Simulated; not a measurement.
Single-point calculation of CH4AlBS

CH4AlBS, computed with RKS B3LYP-D4/def2-TZVPP.

The geometry comes from this level: PBE0-D4/def2-TZVP.

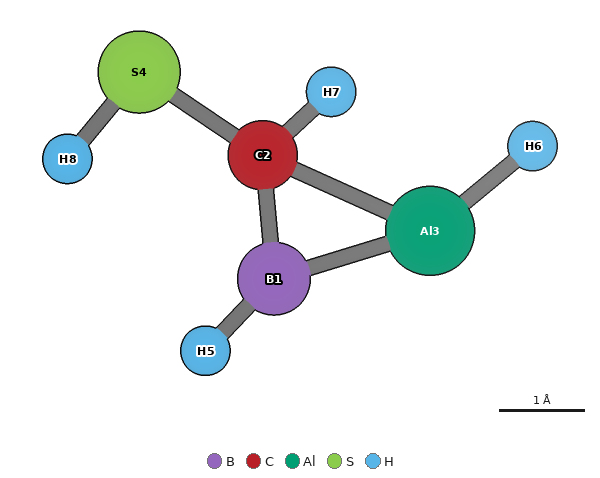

*The structure (ball-and-stick view, seen on its broad side; atoms are numbered from 1 in the order of the input). Sticks mark near contacts.*

## Input
```yaml
crystal:
  periodic: [false, false, false]
  atoms:
    - {symbol: B, position_ang: [-0.469170, 0.715567, -0.767169]}
    - {symbol: C, position_ang: [0.046410, -0.344840, 0.102586]}
    - {symbol: Al, position_ang: [0.289377, 1.731413, 0.711483]}
    - {symbol: S, position_ang: [-0.009203, -2.090973, -0.134536]}
    - {symbol: H, position_ang: [-1.031661, 0.667353, -1.809129]}
    - {symbol: H, position_ang: [1.026543, 1.982207, 2.091718]}
    - {symbol: H, position_ang: [0.569642, -0.230408, 1.077234]}
    - {symbol: H, position_ang: [-0.649398, -2.052795, -1.313338]}
basis:
  gaussian: {orbitals: def2-TZVPP}
hamiltonian: {xc: {name: B3LYP}, dispersion: d4}
```

Run on 2 threads of Arm Neoverse V1, 95 GiB of memory available, shared host.

Command:
```bash
dft run in.yaml --threads 2 --pin off --events-out ev --progress --plain --max-ram 4352MiB
```

## What the program printed
```
Functional definition: B3LYP
  name "B3LYP"
  cite "Stephens, Devlin, Chabalowski & Frisch, J. Phys. Chem. 98, 11623 (1994) doi:10.1021/j100096a001"
  cite "Becke, Phys. Rev. A 38, 3098 (1988) doi:10.1103/PhysRevA.38.3098"
  cite "Lee, Yang & Parr, Phys. Rev. B 37, 785 (1988) doi:10.1103/PhysRevB.37.785"
  cite "Vosko, Wilk & Nusair, Can. J. Phys. 58, 1200 (1980) doi:10.1139/p80-159"
  parameter a0 = 0.2
  parameter ax = 0.72
  parameter ac = 0.81
  exchange = (1 - a0 - ax)*slater_x + ax*b88_x + a0*exact_x
  correlation = (1 - ac)*vwn_rpa_c + ac*lyp_c
1174 factors; their error is unknown
mean field evaluation 1: about -19200.4288 eV, gradient 6.2e1 eV
mean field evaluation 2: about -19145.4623 eV, gradient 1.3e2 eV
mean field evaluation 4: about -19210.7468 eV, gradient 1.2e1 eV
mean field evaluation 8: about -19211.2239 eV, gradient 6.3e-2 eV
mean field evaluation 16: about -19211.2362 eV, gradient 2.9e-5 eV
mean field -19211.23619885 eV, -705.9999084642 hartree, gradient 2.9e-5 eV, S^2 0.000000; 0 other end points of the search recorded, 0 dependent functions left out
reference -19211.23645913 eV, -705.9999180292 hartree; 22, 22 occupied and 180, 180 virtual orbitals, 1174 factors
Total energy: -19211.52200886 eV, -706.0104117884 hartree
```

## Key numbers

| quantity | value |
| --- | --- |
| outcome | converged |
| total energy | −19211.5220 eV |
| mean-field energy | −19211.2365 eV |
| dispersion energy | −0.2855 eV |
| SCF solution under orbital rotations | stable |
| wall time | 4.1 s (CPU time 7.5 s) |
| peak memory | 0.33 GiB |
